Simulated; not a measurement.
# EuZnGe: exchange against distance

EuZnGe (space group P6₃/mmc, No. 194), a = 4.280 Å and c = 8.662 Å. The couplings belong to the ferromagnetic state, computed with PBE+U (a plane-wave cutoff of 420 eV and 8 × 8 × 4 k-points), with U = 6 eV on Eu f; the moments are 6.93 μB on Eu, counted near the atoms alone. They come from small turns of the moments, whose directions were held while everything else could respond. Energies follow E = −Σ J(ij) e(i)·e(j) over all i ≠ j (each pair enters twice) with unit vectors e; J > 0 favours parallel moments.

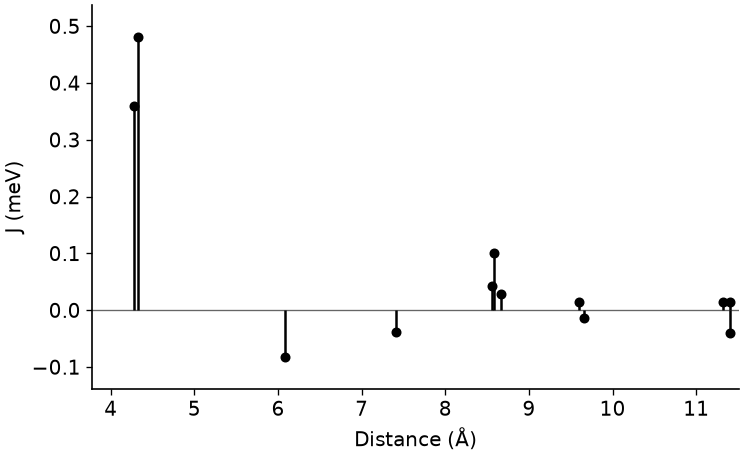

Pairs Eu–Eu at 4.33 Å (2 neighbours) have the strongest coupling: 0.48 meV, which favours parallel moments. That isn't the nearest pair: at 4.28 Å the coupling is 0.36 meV. No pair farther apart than 8.59 Å has more than a tenth of the largest coupling (pairs were taken out to 11.4 Å). Not all pairs are satisfied: 24 % of the summed |J| works against the order that the crystal takes in this run. As a check, the couplings were set against total energies of other collinear orders: the costliest of the four lies 4.80 meV a magnetic atom above this state in self-consistent runs, and 4.84 meV by the couplings. Whether the real crystal orders in this way isn't compared here. The cell is a computed one from the Materials Project, not a measured one.

Wall times of the underlying runs (PBE+U, spin-polarised, EuZnGe, cutoff 420 eV), all on 4 threads of Intel Xeon 6975P-C (Granite Rapids), shared host:

| run | atoms | k-mesh | runs | wall time |
| --- | --- | --- | --- | --- |
| SCF | 6 | 8×8×4 | 1 | 7.6 s |
| SCF | 12 | 8×4×4 | 2 | 20 s each |
| SCF | 12 | 8×8×2 | 1 | 18 s |
| SCF, exchange couplings and bands, from a saved state | 6 | 8×8×4 | 1 | 3.9 min |

Each time is that of one step. Some steps read the files of earlier runs, which need not all be listed here.
